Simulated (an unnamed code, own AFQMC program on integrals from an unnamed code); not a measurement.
**BNH₂ (triplet): AFQMC on the coupled-cluster ladder at scale of all distances = 0.889, cc-pVDZ**

How near does AFQMC come to the top of the ladder for BNH₂ (triplet)?

Program: unnamed code, Gaussian basis, and an in-house AFQMC program on its integrals; all values are calculated. Level of theory: cc-pVDZ, frozen cores. These are calculated values, not measurements.

Plan: PBE (unrestricted); r2SCAN (unrestricted); PBE0 (unrestricted); B3LYP (unrestricted); wB97M-V (unrestricted); B2PLYP (unrestricted); CCSD(T) on UHF; CCSDT(Q) on UHF; Phaseless AFQMC, CISD trial on UHF; Phaseless AFQMC, single-determinant trial on UHF; Free-projection AFQMC, CISD trial on UHF.

12 further runs of the same task are left out: 1 for a known fault of the program, 3 that didn't finish, 8 set aside as unsound or not needed. Runs told in other sessions of the task aren't counted.

### Step 1. The geometry

The geometry derives from a PBE0/def2-TZVP stationary point (not a proven minimum). All distances are scaled together.

4 atoms, charge 0, spin multiplicity 3.

Atoms are counted from 1 here; the program's logs count them from 0.

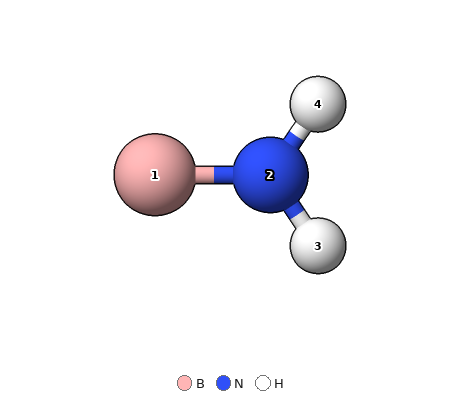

The structure; boron pink, nitrogen blue, hydrogen white; atoms are numbered from 1 in the order of the file.

Geometry (Å):

```
B     0.00000    0.00000    0.76352
N     0.00000    0.00000   -0.45215
H     0.00000   -0.74760   -0.95304
H     0.00000    0.74760   -0.95304
```

### Step 2. PBE (unrestricted)

Contents of in.yaml:

```yaml
crystal:
  periodic: [false, false, false]
  atoms:
    - {symbol: B, position_ang: [0.000000, 0.000000, 0.763516]}
    - {symbol: N, position_ang: [0.000000, 0.000000, -0.452153]}
    - {symbol: H, position_ang: [0.000000, -0.747605, -0.953036]}
    - {symbol: H, position_ang: [0.000000, 0.747605, -0.953036]}
basis:
  gaussian: {orbitals: cc-pVDZ}
magnetization: {spin_polarized: true, initial_magnetization: 2}
hamiltonian: {xc: {name: PBE}}
output: {orbitals: {seedname: orbitals}}
```

Started as:

```console
$ dft run in.yaml --threads 1 --pin off --events-out ev --progress --plain --max-ram 1382MiB
```

The program printed:

```text
Functional definition: PBE
  name "PBE"
  cite "Perdew, Burke & Ernzerhof, Phys. Rev. Lett. 77, 3865 (1996) doi:10.1103/PhysRevLett.77.3865"
  parent pbe
  parameter kappa = 0.804
  parameter beta = 0.06672455060314922
  exchange = pbe_x(kappa = kappa, mu = beta*pi^2/3)
  correlation = pbe_c(beta = beta)
468 factors; their error is unknown
mean field evaluation 1: about -2182.2367 eV, gradient 4.6e1 eV
mean field evaluation 2: about -2162.5734 eV, gradient 7.6e1 eV
mean field evaluation 4: about -2190.3851 eV, gradient 3.8e0 eV
mean field evaluation 8: about -2190.4649 eV, gradient 2.5e-2 eV
mean field evaluation 16: about -2190.4460 eV, gradient 1.6e-5 eV
mean field -2190.44597730 eV, -80.4974049281 hartree, gradient 1.6e-5 eV, S^2 2.007371; 0 other end points of the search recorded, 0 dependent functions left out
reference -2190.44600592 eV, -80.4974059800 hartree; 8, 6 occupied and 30, 32 virtual orbitals, 468 factors
Total energy: -2190.44600592 eV, -80.4974059800 hartree
```

Wall time 1.4 s (1 thread of Intel Xeon Platinum 8259CL at 2.50GHz (Skylake/Cascade Lake), shared host).

From the report: ⟨S²⟩ of the determinant 2.007 (pure triplet: 2.00).

### Step 3. r2SCAN (unrestricted)

Changes to in.yaml since step 2:

```diff
@@ -10,3 +10,2 @@
 magnetization: {spin_polarized: true, initial_magnetization: 2}
-hamiltonian: {xc: {name: PBE}}
-output: {orbitals: {seedname: orbitals}}
+hamiltonian: {xc: {name: r2SCAN}}
```

The command is unchanged.

The program printed:

```text
Functional definition: r2SCAN
  name "r2SCAN"
  cite "Furness, Kaplan, Ning, Perdew & Sun, J. Phys. Chem. Lett. 11, 8208 (2020) doi:10.1021/acs.jpclett.0c02405"
  cite "Furness, Kaplan, Ning, Perdew & Sun, J. Phys. Chem. Lett. 11, 9248 (2020) doi:10.1021/acs.jpclett.0c03077"
  parent r2scan
  parameter k0 = 0.174
  parameter k1 = 0.065
  parameter a1 = 4.9479
  exchange = r2scan_x(k0 = k0, k1 = k1, a1 = a1)
  correlation = r2scan_c
468 factors; their error is unknown
mean field evaluation 1: about -2185.5096 eV, gradient 4.2e1 eV
mean field evaluation 2: about -2174.8118 eV, gradient 6.2e1 eV
mean field evaluation 4: about -2192.4314 eV, gradient 2.2e0 eV
mean field evaluation 8: about -2192.4579 eV, gradient 2.9e-2 eV
mean field evaluation 16: about -2192.4388 eV, gradient 5.6e-5 eV
mean field -2192.43879011 eV, -80.5706394483 hartree, gradient 5.6e-5 eV, S^2 2.009263; 0 other end points of the search recorded, 0 dependent functions left out
reference -2192.43879914 eV, -80.5706397800 hartree; 8, 6 occupied and 30, 32 virtual orbitals, 468 factors
Total energy: -2192.43879914 eV, -80.5706397800 hartree
```

It took 2.3 s on 1 thread of Intel Xeon Platinum 8259CL at 2.50GHz (Skylake/Cascade Lake), shared host.

From the report: ⟨S²⟩ of the determinant 2.009 (pure triplet: 2.00).

### Step 4. PBE0 (unrestricted)

Changes to in.yaml since step 3:

```diff
@@ -10,2 +10,3 @@
 magnetization: {spin_polarized: true, initial_magnetization: 2}
-hamiltonian: {xc: {name: r2SCAN}}
+hamiltonian: {xc: {name: PBE0}}
+output: {orbitals: {seedname: orbitals}}
```

Launched as before.

The program printed:

```text
Functional definition: PBE0
  name "PBE0"
  cite "Adamo & Barone, J. Chem. Phys. 110, 6158 (1999) doi:10.1063/1.478522"
  cite "Perdew, Burke & Ernzerhof, Phys. Rev. Lett. 77, 3865 (1996) doi:10.1103/PhysRevLett.77.3865"
  parent pbe
  parameter a = 0.25
  parameter kappa = 0.804
  parameter beta = 0.06672455060314922
  exchange = (1 - a)*pbe_x(kappa = kappa, mu = beta*pi^2/3) + a*exact_x
  correlation = pbe_c(beta = beta)
353 factors; integrals over basis functions are off by at most 8.3e-4 eV
mean field evaluation 1: about -2185.4672 eV, gradient 3.8e1 eV
mean field evaluation 2: about -2181.6774 eV, gradient 4.7e1 eV
mean field evaluation 4: about -2190.9106 eV, gradient 1.1e0 eV
mean field evaluation 8: about -2190.9139 eV, gradient 8.9e-3 eV
mean field -2190.91392022 eV, -80.5146015132 hartree, gradient 3.4e-5 eV, S^2 2.007786; 0 other end points of the search recorded, 0 dependent functions left out
reference -2190.91394196 eV, -80.5146023123 hartree; 8, 6 occupied and 30, 32 virtual orbitals, 353 factors
Total energy: -2190.91394196 eV, -80.5146023123 hartree
```

It took 1.2 s on 1 thread of Intel Xeon Platinum 8259CL at 2.50GHz (Skylake/Cascade Lake), shared host.

From the report: ⟨S²⟩ of the determinant 2.008 (pure triplet: 2.00).

### Step 5. B3LYP (unrestricted)

Changes to in.yaml since step 4:

```diff
@@ -10,3 +10,2 @@
 magnetization: {spin_polarized: true, initial_magnetization: 2}
-hamiltonian: {xc: {name: PBE0}}
-output: {orbitals: {seedname: orbitals}}
+hamiltonian: {xc: {name: B3LYP}}
```

The command is unchanged.

The program printed, cut to the lines that bear on the results:

```text
Functional definition: B3LYP
  name "B3LYP"
  cite "Stephens, Devlin, Chabalowski & Frisch, J. Phys. Chem. 98, 11623 (1994) doi:10.1021/j100096a001"
  cite "Becke, Phys. Rev. A 38, 3098 (1988) doi:10.1103/PhysRevA.38.3098"
  cite "Lee, Yang & Parr, Phys. Rev. B 37, 785 (1988) doi:10.1103/PhysRevB.37.785"
  cite "Vosko, Wilk & Nusair, Can. J. Phys. 58, 1200 (1980) doi:10.1139/p80-159"
[...]
353 factors; integrals over basis functions are off by at most 8.3e-4 eV
[...]
mean field -2193.61812942 eV, -80.6139793683 hartree, gradient 2.6e-5 eV, S^2 2.004539; 0 other end points of the search recorded, 0 dependent functions left out
reference -2193.61830624 eV, -80.6139858664 hartree; 8, 6 occupied and 30, 32 virtual orbitals, 353 factors
Total energy: -2193.61830624 eV, -80.6139858664 hartree
```

It took 1.3 s on 1 thread of Intel Xeon Platinum 8259CL at 2.50GHz (Skylake/Cascade Lake), shared host.

From the report: ⟨S²⟩ of the determinant 2.005 (pure triplet: 2.00).

### Step 6. wB97M-V (unrestricted)

Changes to in.yaml since step 5:

```diff
@@ -10,2 +10,3 @@
 magnetization: {spin_polarized: true, initial_magnetization: 2}
-hamiltonian: {xc: {name: B3LYP}}
+hamiltonian: {xc: {name: wB97M-V}}
+output: {orbitals: {seedname: orbitals}}
```

The command is unchanged.

The program printed, cut to the lines that bear on the results:

```text
Functional definition: wB97M-V
  name "wB97M-V"
  cite "Mardirossian & Head-Gordon, J. Chem. Phys. 144, 214110 (2016) doi:10.1063/1.4952647"
  cite "Becke, J. Chem. Phys. 107, 8554 (1997) doi:10.1063/1.475007"
  cite "Vydrov & Van Voorhis, J. Chem. Phys. 133, 244103 (2010) doi:10.1063/1.3521275"
  # Of w^i u^j: cxij and so on, Table III.
[...]
  gx(w, u) = 1 - cx + cx01*u + cx10*w
  gss(w, u) = css00 + css04*u^4 + css10*w + css20*w^2 + css43*w^4*u^3
  gos(w, u) = cos00 + cos10*w + (cos20 + cos21*u)*w^2 + (cos60 + cos61*u)*w^6
[...]
      + integral(e_c_pw_mod_opposite_spin*gos(b97_w_opposite, b97_u_opposite)) + vv10(b, c)
353 factors; integrals over basis functions are off by at most 8.3e-4 eV
116 factors; integrals over basis functions are off by at most 6.0e-6 eV
[...]
mean field -2192.37457810 eV, -80.5682797002 hartree, gradient 1.8e-5 eV, S^2 2.006491; 0 other end points of the search recorded, 0 dependent functions left out
reference -2192.37460595 eV, -80.5682807237 hartree; 8, 6 occupied and 30, 32 virtual orbitals, 353 factors
Total energy: -2192.37460595 eV, -80.5682807237 hartree
```

It took 3.5 s on 1 thread of Intel Xeon Platinum 8259CL at 2.50GHz (Skylake/Cascade Lake), shared host.

From the report: ⟨S²⟩ of the determinant 2.006 (pure triplet: 2.00).

### Step 7. B2PLYP (unrestricted)

Changes to in.yaml since step 6:

```diff
@@ -10,3 +10,3 @@
 magnetization: {spin_polarized: true, initial_magnetization: 2}
-hamiltonian: {xc: {name: wB97M-V}}
-output: {orbitals: {seedname: orbitals}}
+hamiltonian: {xc: {name: B2PLYP}}
+correlation: {electrons: outside_noble_gas}
```

Same command.

The program printed, cut to the lines that bear on the results:

```text
Functional definition: B2PLYP
  name "B2PLYP"
  cite "Grimme, J. Chem. Phys. 124, 034108 (2006) doi:10.1063/1.2148954"
  cite "Becke, Phys. Rev. A 38, 3098 (1988) doi:10.1103/PhysRevA.38.3098"
  cite "Lee, Yang & Parr, Phys. Rev. B 37, 785 (1988) doi:10.1103/PhysRevB.37.785"
[...]
353 factors; integrals over basis functions are off by at most 8.3e-4 eV
[...]
mean field -2189.35154747 eV, -80.4571853736 hartree, gradient 2.3e-6 eV, S^2 2.006560; 0 other end points of the search recorded, 0 dependent functions left out
2 core orbitals not correlated: weight in the atoms' cores, before any rotation towards them, 1.000 or more for the frozen orbitals, at most 0.000 for the correlated occupied ones
reference -2189.35166043 eV, -80.4571895251 hartree; 6, 4 occupied and 30, 32 virtual orbitals, 353 factors
second order -6.67847954 eV of doubles, -0.00000000 eV of singles
Total energy: -2191.15484991 eV, -80.5234555161 hartree
```

Run time: 1.3 s. Hardware: 1 thread of Intel Xeon Platinum 8259CL at 2.50GHz (Skylake/Cascade Lake), shared host.

From the report: ⟨S²⟩ of the determinant 2.007 (pure triplet: 2.00).

### Step 8. CCSD(T) on UHF

Changes to in.yaml since step 7:

```diff
@@ -10,3 +10,2 @@
 magnetization: {spin_polarized: true, initial_magnetization: 2}
-hamiltonian: {xc: {name: B2PLYP}}
-correlation: {electrons: outside_noble_gas}
+correlation: {method: ccsd_t, electrons: outside_noble_gas, hamiltonian_folder: ham}
```

Same command.

The program printed, cut to the lines that bear on the results:

```text
Functional definition: HF
  name "HF"
  cite "Fock, Z. Phys. 61, 126 (1930) doi:10.1007/BF01340294"
  parent pbe
[...]
353 factors; integrals over basis functions are off by at most 8.3e-4 eV
[...]
mean field -2181.06954344 eV, -80.1528273395 hartree, gradient 2.9e-6 eV, S^2 2.016349; 1 other end points of the search recorded, 0 dependent functions left out
determinant -2181.06954344 eV, -80.1528273395 hartree, with singles and doubles -2187.05877845 eV, -80.3729276663 hartree
determinant -2178.89128082 eV, -80.0727776645 hartree, with singles and doubles -2184.74937326 eV, -80.2880585911 hartree
2 core orbitals not correlated: weight in the atoms' cores, before any rotation towards them, 1.000 or more for the frozen orbitals, at most 0.000 for the correlated occupied ones
reference -2181.06954344 eV, -80.1528273395 hartree; 6, 4 occupied and 30, 32 virtual orbitals, 353 factors
second order -5.50905848 eV of doubles, -0.00000000 eV of singles
cycle   1  -5.98941343 eV  change   -1.8e-4 eV  update   5.0e-4
[...]
cycle   6  -5.98962205 eV  change   -7.3e-6 eV  update   2.8e-6
perturbative correction -0.14169735 eV, -0.0052072815 hartree
Total energy: -2187.20086284 eV, -80.3781491713 hartree
```

It took 1.5 s on 1 thread of Intel Xeon Platinum 8259CL at 2.50GHz (Skylake/Cascade Lake), shared host.

From the report: ⟨S²⟩ of the determinant 2.016 (pure triplet: 2.00); correlation -6.1313 eV; T1 0.013; largest double amplitude 0.05.

This run also writes the integrals to the folder ham.

[end of part 1 of 2]
